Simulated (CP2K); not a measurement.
# C2H3F3 (1,1,1-trifluoroethane) at B3LYP/6-31G(d) (spherical functions)

What is the energy change on altering one bond length of C2H3F3 (1,1,1-trifluoroethane) at B3LYP/6-31G* (spherical functions)? 

The results are computed with CP2K 2026.2.

**Measured values to compare with.**

From NIST CCCBDB, for the gas: dipole moment 2.32 D.

How close the calculation comes is told below.

**1. Starting point**

The species is C2H3F3 (8 atoms), meant as a singlet with charge 0. SMILES: `CC(F)(F)F`. The shape is that of a PBE0-D4/def2-TZVP optimisation.

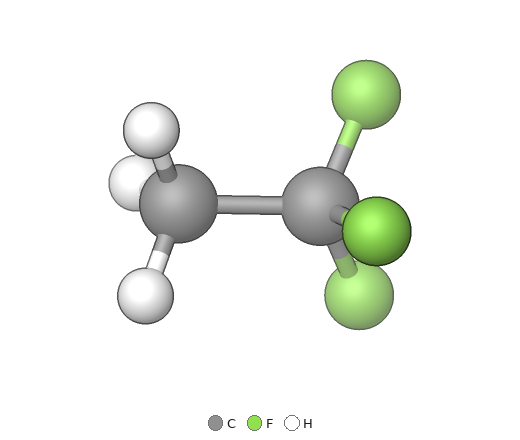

Viewed from a chosen angle; carbon grey, fluorine green, hydrogen white.

**2. A single-point energy at B3LYP/6-31G(d) (spherical functions)**

Contents of run.inp:

```
&FORCE_EVAL
    METHOD QS
    &DFT
        BASIS_SET_FILE_NAME ./6_31gs.basis
        POTENTIAL_FILE_NAME POTENTIAL
        CHARGE 0
        MULTIPLICITY 1
        # Quickstep
        &QS
            METHOD GAPW
            EPS_DEFAULT 1.0E-10
        &END QS
        # plane-wave cutoff in Ry
        &MGRID
            CUTOFF 280
            REL_CUTOFF 50
            NGRIDS 4
        &END MGRID
        # cluster boundary conditions
        &POISSON
            PERIODIC NONE
            POISSON_SOLVER MULTIPOLE
        &END POISSON
        # self-consistent field
        &SCF
            SCF_GUESS ATOMIC
            EPS_SCF 1.0E-07
            MAX_SCF 150
            ADDED_MOS 3
            &DIAGONALIZATION
                ALGORITHM STANDARD
            &END DIAGONALIZATION
            &MIXING
                METHOD DIRECT_P_MIXING
                ALPHA 0.4
            &END MIXING
        &END SCF
        &XC
            &XC_FUNCTIONAL
                &HYB_GGA_XC_B3LYP
                &END HYB_GGA_XC_B3LYP
            &END XC_FUNCTIONAL
            &HF
                FRACTION 0.2
                &SCREENING
                    EPS_SCHWARZ 1.0E-10
                    SCREEN_ON_INITIAL_P F
                &END SCREENING
                &INTERACTION_POTENTIAL
                    POTENTIAL_TYPE COULOMB
                &END INTERACTION_POTENTIAL
                &MEMORY
                    MAX_MEMORY 1050
                &END MEMORY
            &END HF
        &END XC
        # extra output
        &PRINT
            &MOMENTS
                PERIODIC F
                REFERENCE COM
                MAX_MOMENT 1
            &END MOMENTS
            &MO ON
                ENERGIES T
                OCCUPATION_NUMBERS T
                NDIGITS 6
                &EACH
                    QS_SCF 0
                &END EACH
                ADD_LAST NUMERIC
            &END MO
            &LOWDIN ON
            &END LOWDIN
            &HIRSHFELD OFF
            &END HIRSHFELD
        &END PRINT
    &END DFT
    &SUBSYS
        &CELL
            ABC [angstrom] 10.2 9.6 10.1
            PERIODIC NONE
        &END CELL
        &COORD
            UNIT bohr
            C     -1.1629375    -0.2673962     0.8910059
            C      1.0537113     0.2076809    -0.8006770
            F      3.1989284    -0.7218754     0.1774453
            F      0.7468198    -0.8658725    -3.0759072
            F      1.4252314     2.6839780    -1.1903385
            H     -0.8345031     0.6345700     2.7115680
            H     -1.3946179    -2.2952614     1.1550006
            H     -2.8583997     0.5160842     0.0264562
        &END COORD
        &TOPOLOGY
            &CENTER_COORDINATES
            &END CENTER_COORDINATES
        &END TOPOLOGY
        &KIND C
            BASIS_SET 6-31Gs
            POTENTIAL ALL
            LEBEDEV_GRID 194
            RADIAL_GRID 100
        &END KIND
        &KIND F
            BASIS_SET 6-31Gs
            POTENTIAL ALL
            LEBEDEV_GRID 194
            RADIAL_GRID 100
        &END KIND
        &KIND H
            BASIS_SET 6-31Gs
            POTENTIAL ALL
            LEBEDEV_GRID 194
            RADIAL_GRID 100
        &END KIND
    &END SUBSYS
&END FORCE_EVAL

&GLOBAL
    PROJECT_NAME run
    RUN_TYPE ENERGY
    PRINT_LEVEL MEDIUM
&END GLOBAL
```

Started as:

```console
$ OMP_NUM_THREADS=1 cp2k.psmp run.inp > run.out
```

Standard output:

```text
CP2K| version string:                                       CP2K version 2026.2
[...]
 GLOBAL| Method name                                                        CP2K
[...]
 GLOBAL| Run type                                                         ENERGY
[...]
 DFT| Spin restricted Kohn-Sham (RKS) calculation                            RKS
 DFT| Multiplicity                                                             1
[...]
 DFT| Charge                                                                   0
[...]
 FUNCTIONAL| HYB_GGA_XC_B3LYP:
[...]
 QS| Method:                                                                GAPW
[...]
 QS| Density cutoff [a.u.]:                                                140.0
[...]
 QS| Relative density cutoff [a.u.]:                                        25.0
[...]
                             - Atoms:                                          8
[...]
                             - Spherical basis functions:                     76
[...]
 Number of electrons:                                                         42
[...]
     1 P_Mix/Diag. 0.40E+00    2.0     0.67607640      -378.3126444818 -3.78E+02
[...]
    13 DIIS/Diag.  0.15E-06    0.7     0.00000004      -377.5499467735  6.25E-13
  *** SCF run converged in    13 steps ***
[...]
  Overlap energy of the core charge distribution:               0.00000286724831
  Self energy of the core charge distribution:               -376.14708416910514
  Core Hamiltonian energy:                                    -26.86441848365874
  Hartree energy:                                              84.23379369222533
  Exchange-correlation energy:                                -12.66762884929951
  Hartree-Fock Exchange energy:                                -8.33995244886888
[...]
                     Mulliken Population Analysis
 #  Atom  Element  Kind  Atomic population                           Net charge
       1     C        1          6.553461                             -0.553461
       2     C        1          5.118801                              0.881199
       3     F        2          9.290599                             -0.290599
       4     F        2          9.290621                             -0.290621
       5     F        2          9.290408                             -0.290408
       6     H        3          0.818668                              0.181332
       7     H        3          0.818846                              0.181154
       8     H        3          0.818596                              0.181404
 # Total charge                             42.000000                  0.000000
[...]
  Dipole moment [Debye]
    X= -0.1576166E+01 Y= -0.3372241E+00 Z=  0.1203303E+01  Total=      2.0114562
 ENERGY| Total FORCE_EVAL ( QS ) energy [hartree]           -377.549946773520560
[...]
```

Wall time 12 s (1 thread of AMD EPYC 9R45 (Zen 5), shared host); peak memory 0.65 GiB.

**3. The distorted shape**

Contents of calc.inp:

```
&GLOBAL
  PROJECT_NAME calc
  RUN_TYPE ENERGY
  PRINT_LEVEL MEDIUM
&END GLOBAL

&FORCE_EVAL
  METHOD QUICKSTEP
  &DFT
    BASIS_SET_FILE_NAME ./6_31gs.basis
    POTENTIAL_FILE_NAME POTENTIAL
    ! Quickstep
    &QS
      METHOD GAPW
      EPS_DEFAULT 1.0E-10
    &END QS
    ! plane-wave cutoff in Ry
    &MGRID
      CUTOFF 280
      REL_CUTOFF 50
      NGRIDS 4
    &END MGRID
    ! no periodic images
    &POISSON
      PERIODIC NONE
      POISSON_SOLVER MULTIPOLE
    &END POISSON
    &SCF
      SCF_GUESS ATOMIC
      EPS_SCF 1.0E-07
      MAX_SCF 100
      ADDED_MOS 3
      &DIAGONALIZATION
        ALGORITHM STANDARD
      &END DIAGONALIZATION
      &MIXING
        METHOD DIRECT_P_MIXING
        ALPHA 0.4
      &END MIXING
    &END SCF
    &XC
      &XC_FUNCTIONAL
        &HYB_GGA_XC_B3LYP
        &END HYB_GGA_XC_B3LYP
      &END XC_FUNCTIONAL
      &HF
        FRACTION 0.2
        &SCREENING
          EPS_SCHWARZ 1.0E-10
        &END SCREENING
        &MEMORY
          MAX_MEMORY 1050
        &END MEMORY
      &END HF
    &END XC
    &PRINT
      &MOMENTS
        PERIODIC F
        REFERENCE COM
        MAX_MOMENT 1
      &END MOMENTS
      &MO ON
        ENERGIES T
        OCCUPATION_NUMBERS T
        NDIGITS 6
        &EACH
          QS_SCF 0
        &END EACH
        ADD_LAST NUMERIC
      &END MO
      &LOWDIN ON
      &END LOWDIN
      &HIRSHFELD OFF
      &END HIRSHFELD
    &END PRINT
  &END DFT
  &SUBSYS
    ! box in angstrom
    &CELL
      ABC 10.8 9.8 10.5
      PERIODIC NONE
    &END CELL
    &COORD
      C      4.401231     4.592796     6.041714
      C      6.160769     4.969904     4.698886
      F      7.295969     4.478004     5.216486
      F      5.998369     4.401804     3.494886
      F      6.357369     6.280304     4.492686
      H      4.575031     5.070096     7.005114
      H      4.278631     3.519696     6.181414
      H      3.504031     5.007396     5.584214
    &END COORD
    &KIND C
      BASIS_SET 6-31Gs
      POTENTIAL ALL
      LEBEDEV_GRID 194
      RADIAL_GRID 100
    &END KIND
    &KIND F
      BASIS_SET 6-31Gs
      POTENTIAL ALL
      LEBEDEV_GRID 194
      RADIAL_GRID 100
    &END KIND
    &KIND H
      BASIS_SET 6-31Gs
      POTENTIAL ALL
      LEBEDEV_GRID 194
      RADIAL_GRID 100
    &END KIND
  &END SUBSYS
&END FORCE_EVAL
```

Started as:

```console
$ OMP_NUM_THREADS=1 cp2k.psmp calc.inp > calc.out
```

Standard output (excerpt; [...] marks lines left out):

```text
CP2K| version string:                                       CP2K version 2026.2
[...]
 GLOBAL| Method name                                                        CP2K
[...]
 GLOBAL| Run type                                                         ENERGY
[...]
 DFT| Spin restricted Kohn-Sham (RKS) calculation                            RKS
 DFT| Multiplicity                                                             1
[...]
 DFT| Charge                                                                   0
[...]
 FUNCTIONAL| HYB_GGA_XC_B3LYP:
[...]
 QS| Method:                                                                GAPW
[...]
 QS| Density cutoff [a.u.]:                                                140.0
[...]
 QS| Relative density cutoff [a.u.]:                                        25.0
[...]
                             - Atoms:                                          8
[...]
                             - Spherical basis functions:                     76
[...]
 Number of electrons:                                                         42
[...]
     1 P_Mix/Diag. 0.40E+00    1.9     0.57966717      -377.8985640526 -3.78E+02
[...]
    15 DIIS/Diag.  0.13E-06    0.8     0.00000007      -377.4511079672  5.68E-14
  *** SCF run converged in    15 steps ***
[...]
  Overlap energy of the core charge distribution:               0.00000274226791
  Self energy of the core charge distribution:               -376.14708416910514
  Core Hamiltonian energy:                                    -27.38965967044774
  Hartree energy:                                              84.78818354115263
  Exchange-correlation energy:                                -12.53498176317609
  Hartree-Fock Exchange energy:                                -8.29293157026036
[...]
                     Mulliken Population Analysis
 #  Atom  Element  Kind  Atomic population                           Net charge
       1     C        1          6.526631                             -0.526631
       2     C        1          5.214605                              0.785395
       3     F        2          9.265956                             -0.265956
       4     F        2          9.265932                             -0.265932
[...]
  Dipole moment [Debye]
    X= -0.1497225E+01 Y= -0.3206095E+00 Z=  0.1143252E+01  Total=      1.9108889
 ENERGY| Total FORCE_EVAL ( QS ) energy [hartree]           -377.451107967195185
[...]
```

Wall time 14 s (1 thread of AMD EPYC 9R45 (Zen 5), shared host); peak memory 0.69 GiB.

**4. Outcome**

Level: B3LYP/6-31G* (spherical functions).

| quantity | value |
| --- | --- |
| first shape: total energy | -377.54995 Eh |
| first shape: dipole moment | 2.01 D |
| first shape: HOMO energy | -10.16 eV |
| first shape: LUMO energy | 2.93 eV |
| first shape: HOMO–LUMO gap | 13.09 eV |
| distorted shape: total energy | -377.45111 Eh |
| distorted shape: dipole moment | 1.91 D |
| distorted shape: HOMO energy | -8.04 eV |
| distorted shape: LUMO energy | -1.26 eV |
| distorted shape: HOMO–LUMO gap | 6.78 eV |
| energy change with the C1–C2 bond stretched from 1.497 to 2.245 Å | 2.690 eV |

With the C1–C2 bond stretched from 1.497 to 2.245 Å the energy rises by 2.69 eV (260 kJ/mol). The first shape isn't relaxed at this level, so the change isn't measured from a minimum. Experiment gives 2.32 D for the dipole moment (NIST CCCBDB), so the computed value is 0.31 D (13 %) too low.
